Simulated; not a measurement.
# RbBr (Fm-3m): from the cell to its phonons

Task: relax RbBr (Fm-3m), then find its harmonic phonons.

Main program and level: unnamed code; DFT PBE, scalar-relativistic, plane waves, PAW.

The database entry behind the starting cell differs from later determinations by our own check (about 0.5 % short), so it need not match the best structure at ambient conditions.

### 1. Starting point

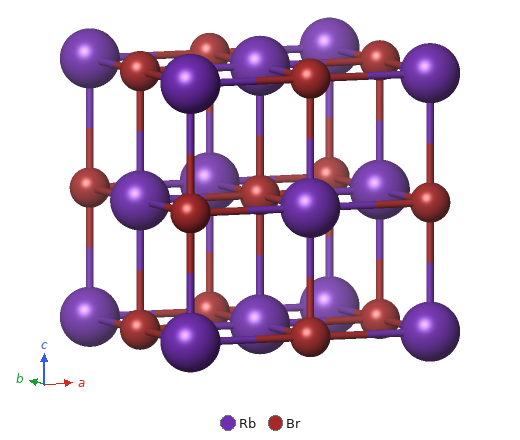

Start, viewed slightly off an axis; rubidium purple, bromine red. This picture shows the conventional cell, with its axes. Some periodic images of atoms are drawn too.

### 2. Bringing the structure to rest

Harmonic phonons are second derivatives at a point where the forces vanish, and they are wanted at zero stress, so atoms and cell are relaxed first.

The input, input.yaml:

```yaml
crystal:
  lattice:
    - [0.0, 3.427, 3.427]
    - [3.427, 0.0, 3.427]
    - [3.427, 3.427, 0.0]
  atoms:
    - { symbol: Rb, position: [0.0, 0.0, 0.0] }
    - { symbol: Br, position: [0.5, 0.5, 0.5] }
kpoints:
  mp_grid: { grid: [6, 6, 6] }
hamiltonian:
  xc: pbe
scf:
  occupations: { method: gaussian, width: 0.02 }
output:
  forces: true
  stress: true
  eigenvalues: true
relax:
  adjacent_minimum: "off"
  f_tol: 0.005
  max_steps: 80
  cell: { stress_tol: 0.05 }
```

Launch:

```
> dft run input.yaml --threads 4 --pin off --max-ram 7168MiB --backend cpu --events-out ev --progress --plain --runs-dir out
```

Numbers of over 12 decimals in the logs are rounded to 6 here.

The log of the run:

```text
Engine: dft, aarch64-unknown-linux-gnu
Pseudopotentials: kind: paw
Pseudopotential: Rb, paw, valence charge 9, recommended cutoff 420 eV (normal), Rb.paw
Pseudopotential: Br, paw, valence charge 7, recommended cutoff 420 eV (normal), Br.paw
Functional definition: PBE
  parameter kappa = 0.804
  parameter beta = 0.066725
  exchange = pbe_x(kappa = kappa, mu = beta*pi^2/3)
  correlation = pbe_c(beta = beta)
Crystal: 2 atoms, lattice volume = 80.496 Å³
Basis set: ecut = 420 eV, 1591 PW (Γ), exchange–correlation on 72×72×72 points (8 copies of the dense FFT grid, shifted against one another)
Bands: 12, of which v1, the nominal top of the filled ones, is band 8 counted from 1 (7 counted from 0)
Symmetry: 48 space group operations
Space group: Fm-3m (ITA 225), of the structure as read, at distance tolerance 4.3e-5 Å
k-points: 16 of 216
Non-local potential: Rb, projectors of the file, l = 0: 3, l = 1: 2, l = 2: 2
Non-local potential: Br, projectors of the file, l = 0: 2, l = 1: 2, l = 2: 2
PAW form: soft (Blöchl's): semilocal exchange-correlation on the pseudo side does not see the compensation charge
PAW one-centre angular grid: Rb, 110 points (default); XC on 64 Gauss nodes
PAW one-centre angular grid: Br, 110 points (default); XC on 64 Gauss nodes
Initial density: superposition of atomic densities (neutral atoms: chi_scale 0, normalization atom), corrected by the library's trained network
Initial wavefunctions: pseudopotential atomic-orbital guess
Functional: x = pbe(κ = 0.804, μ = 0.219515), c = pbe(β = 0.066725)
SCF iter   1: F=—  HF=-6054.053069 eV  |F-HF|=—  |Δ(HF+E_count)|=         —  Δρ=2.24e-4  dr2=6.14e-5  ethr=1.77e-3  ⟨swp⟩=8.2  Hψ=1386  notcnv=0
preconditioner: auto → none  [insulator: Δε(μ)=4.357 eV  Ē_g=13.347 eV  σ=0.020 eV  W_gap=1.00  n_scr=14 (ndim 8)  ℏωp=15.5 eV  f_vac=0.082  D(μ)=0.00/eV (n_scr^D=0)  ε∞_Penn≈2.3]
SCF iter   2: F=—  HF=-6054.053320 eV  |F-HF|=—  |Δ(HF+E_count)|=   2.52e-4  Δρ=8.16e-5  dr2=4.68e-6  ethr=3.84e-7  ⟨swp⟩=3.4  Hψ=608  notcnv=0
SCF iter   3: F=—  HF=-6054.053339 eV  |F-HF|=—  |Δ(HF+E_count)|=   1.88e-5  Δρ=2.59e-5  dr2=2.89e-7  ethr=2.92e-8  ⟨swp⟩=2.0  Hψ=304  notcnv=0
SCF iter   4: F=—  HF=-6054.053341 eV  |F-HF|=—  |Δ(HF+E_count)|=   2.06e-6  Δρ=1.00e-5  dr2=1.32e-7  ethr=1.80e-9  ⟨swp⟩=2.0  Hψ=304  notcnv=0
iter 5 did not close the SCF: its close was put off for the readings that it lacked (scf_convergence_deferred on its scf_iter line)
SCF iter   5: F=-6054.053341 eV  HF=-6054.053341 eV  |F-HF|=4.56e-9  |Δ(HF+E_count)|=   8.42e-8  Δρ=8.85e-7  dr2=4.73e-10  ethr=8.24e-10  ⟨swp⟩=2.0  Hψ=300  notcnv=0
SCF iter   6: F=-6054.053341 eV  HF=-6054.053341 eV  |F-HF|=4.55e-11  |Δ(HF+E_count)|=   5.09e-9  Δρ=1.32e-7  dr2=2.06e-11  ethr=2.95e-12  ⟨swp⟩=1.7  Hψ=595  notcnv=0
SCF 1 converged in 6 iterations: F = -6054.053341 eV  dr2 = 2.06e-11
  greatest PAW one-centre occupation: 0.973 electrons in one spin orbital (limit 2), on the Rb atom at site 0 (counted from 0), in its partial waves of l = 0
relax step   1: F+E_penalty+E_count = -6054.05334143 eV  Δ(F+E_penalty+E_count) = +0.000e0 eV  max|allowed force component| = 1.034e-29 eV/Å  Δτ_max = 0.0000 Å  P = +1.001 GPa  Ω = 80.496 Å³  (6 SCF iters, dr2 threshold 1.00e-7 eV, accepted)
Crystal: 2 atoms, lattice volume = 83.078 Å³
Basis set: ecut = 420 eV, 1639 PW (Γ), exchange–correlation on 72×72×72 points (8 copies of the dense FFT grid, shifted against one another)
Initial density: handed on by an earlier stage of this run
Initial wavefunctions: those handed on with the density
iter 1 solved again at ethr=4.31e-6 eV; its pass at ethr=3.10e-3 eV (dr2=6.90e-4 eV) is discarded
SCF iter   1: F=—  HF=-6054.065578 eV  |F-HF|=—  |Δ(HF+E_count)|=         —  Δρ=5.38e-4  dr2=6.95e-4  ethr=4.31e-6  ⟨swp⟩=2.0  Hψ=1611  notcnv=0
preconditioner: auto → none  [insulator: Δε(μ)=4.318 eV  Ē_g=13.291 eV  σ=0.020 eV  W_gap=1.00  n_scr=14 (ndim 8)  ℏωp=15.2 eV  f_vac=0.089  D(μ)=0.00/eV (n_scr^D=0)  ε∞_Penn≈2.3]
SCF iter   2: F=—  HF=-6054.065345 eV  |F-HF|=—  |Δ(HF+E_count)|=   2.33e-4  Δρ=2.73e-4  dr2=6.79e-5  ethr=4.31e-6  ⟨swp⟩=2.5  Hψ=326  notcnv=0
SCF iter   3: F=—  HF=-6054.065354 eV  |F-HF|=—  |Δ(HF+E_count)|=   8.72e-6  Δρ=1.13e-4  dr2=1.14e-5  ethr=4.25e-7  ⟨swp⟩=2.5  Hψ=296  notcnv=0
SCF iter   4: F=—  HF=-6054.065362 eV  |F-HF|=—  |Δ(HF+E_count)|=   8.58e-6  Δρ=1.36e-5  dr2=2.68e-7  ethr=7.10e-8  ⟨swp⟩=2.9  Hψ=323  notcnv=0
SCF iter   5: F=-6054.065363 eV  HF=-6054.065363 eV  |F-HF|=3.17e-8  |Δ(HF+E_count)|=   3.40e-7  Δρ=3.74e-6  dr2=1.20e-8  ethr=1.25e-9  ⟨swp⟩=6.9  Hψ=1017  notcnv=0
SCF 2 converged in 5 iterations: F = -6054.065363 eV  dr2 = 1.20e-8
relax step   2: F+E_penalty+E_count = -6054.06536270 eV  Δ(F+E_penalty+E_count) = -1.202e-2 eV  max|allowed force component| = 3.215e-29 eV/Å  Δτ_max = 0.0000 Å  P = +0.514 GPa  Ω = 83.078 Å³  energy of the carried Pulay correction = -7.291e-5 eV  (5 SCF iters, dr2 threshold 2.00e-7 eV, accepted)
Crystal: 2 atoms, lattice volume = 85.990 Å³
Basis set: ecut = 420 eV, 1687 PW (Γ), exchange–correlation on 72×72×72 points (8 copies of the dense FFT grid, shifted against one another)
iter 1 solved again at ethr=4.76e-6 eV; its pass at ethr=3.10e-3 eV (dr2=7.61e-4 eV) is discarded
SCF iter   1: F=—  HF=-6054.070649 eV  |F-HF|=—  |Δ(HF+E_count)|=         —  Δρ=6.00e-4  dr2=9.00e-4  ethr=4.76e-6  ⟨swp⟩=2.0  Hψ=1572  notcnv=0
preconditioner: auto → none  [insulator: Δε(μ)=4.239 eV  Ē_g=13.221 eV  σ=0.020 eV  W_gap=1.00  n_scr=14 (ndim 8)  ℏωp=15.0 eV  f_vac=0.093  D(μ)=0.00/eV (n_scr^D=0)  ε∞_Penn≈2.3]
SCF iter   2: F=—  HF=-6054.070345 eV  |F-HF|=—  |Δ(HF+E_count)|=   3.04e-4  Δρ=2.99e-4  dr2=8.61e-5  ethr=4.76e-6  ⟨swp⟩=2.2  Hψ=347  notcnv=0
SCF iter   3: F=—  HF=-6054.070353 eV  |F-HF|=—  |Δ(HF+E_count)|=   7.70e-6  Δρ=1.25e-4  dr2=1.46e-5  ethr=5.38e-7  ⟨swp⟩=2.2  Hψ=286  notcnv=0
SCF iter   4: F=—  HF=-6054.070363 eV  |F-HF|=—  |Δ(HF+E_count)|=   1.03e-5  Δρ=1.46e-5  dr2=3.23e-7  ethr=9.15e-8  ⟨swp⟩=2.9  Hψ=321  notcnv=0
SCF iter   5: F=-6054.070363 eV  HF=-6054.070363 eV  |F-HF|=3.76e-8  |Δ(HF+E_count)|=   4.05e-7  Δρ=4.09e-6  dr2=1.45e-8  ethr=1.25e-9  ⟨swp⟩=6.9  Hψ=1033  notcnv=0
SCF 3 converged in 5 iterations: F = -6054.070363 eV  dr2 = 1.45e-8
relax step   3: F+E_penalty+E_count = -6054.07036337 eV  Δ(F+E_penalty+E_count) = -5.001e-3 eV  max|allowed force component| = 2.810e-29 eV/Å  Δτ_max = 0.0000 Å  P = +0.060 GPa  Ω = 85.990 Å³  energy of the carried Pulay correction = -1.524e-4 eV  (5 SCF iters, dr2 threshold 2.00e-7 eV, accepted)
[...]
relax step   4: F+E_penalty+E_count = -6054.07043286 eV  Δ(F+E_penalty+E_count) = -6.950e-5 eV  max|allowed force component| = 4.848e-30 eV/Å  Δτ_max = 0.0000 Å  P = +0.004 GPa  Ω = 86.390 Å³  energy of the carried Pulay correction = -1.631e-4 eV  (4 SCF iters, dr2 threshold 9.00e-9 eV, accepted)
Initial wavefunctions: pseudopotential atomic-orbital guess (no wavefunctions were taken with the density)
iter 1 solved again at ethr=3.10e-6 eV; its pass at ethr=3.10e-3 eV (dr2=4.97e-4 eV) is discarded
SCF iter   1: F=—  HF=-6054.070556 eV  |F-HF|=—  |Δ(HF+E_count)|=         —  Δρ=2.42e-5  dr2=8.79e-8  ethr=3.10e-6  ⟨swp⟩=3.2  Hψ=1891  notcnv=0
eigensolver tolerance schedule: the retry pair's looser diagonalisation over-reported the residual by 5645.81 of it (diagonalisation noise at an unbounded share of the residual, at the tolerance the schedule requests for it); recorded, not acted on — ethr = c·dr2/N_el stays at c = 1.0e-1
preconditioner: auto → none  [insulator: Δε(μ)=4.191 eV  Ē_g=13.204 eV  σ=0.020 eV  W_gap=1.00  n_scr=14 (ndim 8)  ℏωp=14.9 eV  f_vac=0.092  D(μ)=0.00/eV (n_scr^D=0)  ε∞_Penn≈2.3]
SCF iter   2: F=—  HF=-6054.070561 eV  |F-HF|=—  |Δ(HF+E_count)|=   5.22e-6  Δρ=1.27e-5  dr2=1.98e-8  ethr=5.50e-10  ⟨swp⟩=3.6  Hψ=455  notcnv=0
SCF iter   3: F=—  HF=-6054.070561 eV  |F-HF|=—  |Δ(HF+E_count)|=   1.49e-7  Δρ=3.23e-6  dr2=1.86e-9  ethr=1.24e-10  ⟨swp⟩=2.0  Hψ=304  notcnv=0
SCF iter   4: F=—  HF=-6054.070561 eV  |F-HF|=—  |Δ(HF+E_count)|=   1.15e-8  Δρ=4.33e-7  dr2=7.38e-11  ethr=1.17e-11  ⟨swp⟩=2.0  Hψ=304  notcnv=0
SCF iter   5: F=-6054.070561 eV  HF=-6054.070561 eV  |F-HF|=3.64e-12  |Δ(HF+E_count)|=  8.19e-12  Δρ=1.82e-7  dr2=1.18e-11  ethr=1.00e-12  ⟨swp⟩=7.2  Hψ=1006  notcnv=0
SCF 5 converged in 5 iterations: F = -6054.070561 eV  dr2 = 1.18e-11
relax step   5: F+E_penalty+E_count = -6054.07056089 eV  Δ(F+E_penalty+E_count) = -1.280e-4 eV  max|allowed force component| = 4.741e-30 eV/Å  Δτ_max = 0.0000 Å  P = +0.003 GPa  Ω = 86.390 Å³  stress off target by 2.60e-3 GPa  SCF on the basis re-selected at this cell (its energy is not comparable with the rows above)  (5 SCF iters)
basis re-selected at this cell: Δ(F+E_penalty+E_count) = -1.280e-4 eV, ΔP = -0.002 GPa vs the last step (what re-selecting the basis moved, of the pressure what is left beyond the Pulay correction that the steps carried, after the strain that the cell walked since its last selection, with what the two solves' SCF thresholds leave and, on support functions, any second-order correction that the steps lacked; it is no m [...]
SCF converged after 5 iterations
Free energy (F): -6054.070561 eV
Harris-Foulkes:  -6054.070561 eV  (|F-HF|=3.64e-12)
Internal energy: -6054.070561 eV  (E = F + TS)
E sigma→0 (E₀):  -6054.070561 eV
Fermi energy:    2.859571 eV
--- Per-component energies (eV) ---
  E_band       = -115.214606
  E_kinetic    = 326.593195
  E_local      = -826.927099  (includes V_loc(G=0)·N_el)
  E_nonlocal   = 243.230071
  E_hartree    = 215.981186
  E_xc         = -395.987180
  E_vxc        = -241.581403  (∫ρ·V_xc dr)
  E_paw        = -4864.554149  (= ΣΔE_a)
  E_vpaw       = -48.491763  (= ΣTr[D̂ρ^β])
  E_aug_tail   = -0.000001  (compensation charges beyond the density's cutoff)
  E_ewald      = -752.406583
  E_smearing   = -0.000000  (= −TS)
  E_closure    = 0.000000  (closes the sum)
  Σ components = -6054.070561   (vs F -6054.070561, Δ=0.00e0)
--- Forces (eV/Å), atoms counted from 1 ---
  atom   1  Rb    -0.00000000     0.00000000    -0.00000000
  atom   2  Br     0.00000000    -0.00000000     0.00000000
  max |Σ_I F_I| component: 9.45e-30 eV/Å
--- Stress (GPa, compression-positive) ---
        0.002595      -0.000000      -0.000000
       -0.000000       0.002595      -0.000000
       -0.000000      -0.000000       0.002595
  P = ⅓ Tr σ = 0.0026 GPa (0.026 kbar)
--- Band table (eV; the first three rows and the last of 16) ---
  k-point 0: bands = [... 4 lower, -7.8744, 0.7640, 0.7640, 0.7640, 4.9550, 8.0185, 8.0185, 8.0185]
  k-point 1: bands = [... 4 lower, -7.8668, 0.4975, 0.6859, 0.6859, 5.5488, 7.8743, 8.3236, 8.3236]
  k-point 2: bands = [... 4 lower, -7.8516, 0.0713, 0.5383, 0.5383, 6.7661, 7.9377, 9.1701, 9.1701]
  k-point 15: bands = [... 4 lower, -7.8797, 0.3694, 0.4042, 0.5157, 7.0712, 8.3332, 8.5713, 9.4259]
--- Relaxed structure (4 steps of the walk, 4 accepted, 1 SCFs on fresh bases) ---
  F+E_penalty+E_count = -6054.07056089 eV   max|allowed force component| = 4.741e-30 eV/Å   (the final SCF, on the basis selected at the relaxed cell)
  cell:  # Å, volume = 86.3895 Å³
    - [0, 3.508679, 3.508679]
    - [3.508679, 0, 3.508679]
    - [3.508679, 3.508679, 0]
  atoms:
    - { symbol: Rb, position: [0, 0, 0] }
    - { symbol: Br, position: [0.5, 0.5, 0.5] }
```

Elapsed: 1.7 s, on 4 threads of Arm Neoverse V2, shared host; peak memory 0.33 GiB.

Step by step:

| step | energy less that of the first step (eV) | largest force component (eV/Å) | pressure (GPa) | volume (Å³) |
| --- | --- | --- | --- | --- |
| 1 | 0.0000 | 0.0000 | 1.00 | 80.50 |
| 2 | -0.0120 | 0.0000 | 0.51 | 83.08 |
| 3 | -0.0170 | 0.0000 | 0.06 | 85.99 |
| 4 | -0.0171 | 0.0000 | 0.00 | 86.39 |
| 5* | -0.0172 | 0.0000 | 0.00 | 86.39 |

Relaxation steps marked * repeat the geometry before them on a plane-wave basis chosen anew for their cell, so energy and pressure can jump there.

The run keeps the 48 symmetry operations that it works with, so distortions that break them were not tested.

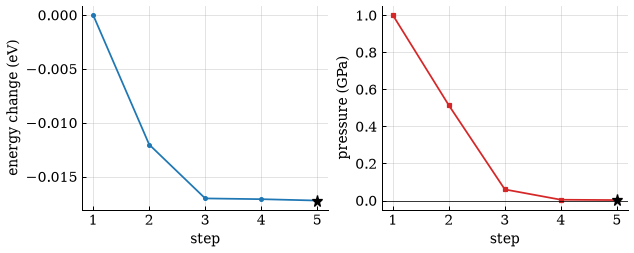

Energy and pressure along the relaxation. Stars mark steps on a basis chosen anew.

| conventional cell, symmetrised | before | after | change |
| --- | --- | --- | --- |
| a (Å) | 6.854 | 7.017 | +2.4 % |
| b (Å) | 6.854 | 7.017 | +2.4 % |
| c (Å) | 6.854 | 7.017 | +2.4 % |
| volume (Å³/atom) | 40.25 | 43.19 | +7.3 % |

Final coordinates:

```xyz
2
Lattice="0.0000 3.5087 3.5087 3.5087 0.0000 3.5087 3.5087 3.5087 0.0000" Properties=species:S:1:pos:R:3 pbc="T T T"
Rb    0.0000    0.0000    0.0000
Br    3.5087    3.5087    3.5087
```

Numbers from this step:

```yaml
pressure: 0.002595 GPa
gap_on_the_k_mesh: 4.191 eV
volume_per_atom: 43.19 Å³
direct_gap_on_mesh: 4.191 eV
```

In this step the volume went from 40.25 to 43.19 Å³/atom.

### 3. Tight relaxation

Phonons need a cell at rest on their own settings, so the relaxation is repeated with tight tolerances on forces and stress on the k mesh and occupations of the first response run.

The input, input.yaml:

```yaml
crystal:
  lattice:
    - [0.0, 3.5086791503, 3.5086791503]
    - [3.5086791503, 0.0, 3.5086791503]
    - [3.5086791503, 3.5086791503, 0.0]
  atoms:
    - { symbol: Rb, position: [0.0, 0.0, 0.0] }
    - { symbol: Br, position: [0.5, 0.5, 0.5] }
kpoints:
  mp_grid: { grid: [8, 8, 8] }
hamiltonian:
  xc: pbe
scf:
  occupations: { method: fixed }
output:
  forces: true
  stress: true
  eigenvalues: true
relax:
  adjacent_minimum: "off"
  f_tol: 0.001
  max_steps: 60
  cell: { stress_tol: 0.01 }
```

The log of the run:

```text
[...]
Crystal: 2 atoms, lattice volume = 86.390 Å³
Basis set: ecut = 420 eV, 1687 PW (Γ), exchange–correlation on 72×72×72 points (8 copies of the dense FFT grid, shifted against one another)
Bands: 12, of which v1, the nominal top of the filled ones, is band 8 counted from 1 (7 counted from 0)
Symmetry: 48 space group operations
[...]
k-points: 29 of 512
[...]
k-point 28: bands = [... 4 lower, -7.8632, 0.3388, 0.4362, 0.4362, 7.7671, 7.7671, 8.7336, 9.0936]
--- Relaxed structure (1 steps of the walk, 1 accepted, 1 SCFs on fresh bases) ---
[...]
cell:  # Å, volume = 86.3895 Å³
    - [0.0, 3.5086791503, 3.5086791503]
    - [3.5086791503, 0.0, 3.5086791503]
    - [3.5086791503, 3.5086791503, 0.0]
  atoms:
    - { symbol: Rb, position: [0.0, 0.0, 0.0] }
    - { symbol: Br, position: [0.5, 0.5, 0.5] }
[key lines of the parts left out:]
SCF converged after 5 iterations
Free energy (F): -6054.070563 eV
Fermi energy:    0.764038 eV
P = ⅓ Tr σ = 0.0026 GPa (0.026 kbar)
```

The job ended after 1.2 s (4 threads; peak memory 0.34 GiB).

Little changed from the start: no atom moved by 0.005 Å and no cell edge by 0.1 %.

This step gave:

```
pressure : 0.002574 GPa
```

The forces vanish by symmetry and the pressure is 0.003 GPa, within the tolerances set. The cell now holds 43.19 Å³/atom.

[end of part 1 of 2]

[Logs are printed without paths, hosts, clocks, repeated set-up lines and the standing remarks that a program may print on its own settings, such as how far it seeks lower states.]

[Hosts, paths, dates, database ids (printed as entryN), source tags and the programs' standing remarks are cut or masked in the printed files.]
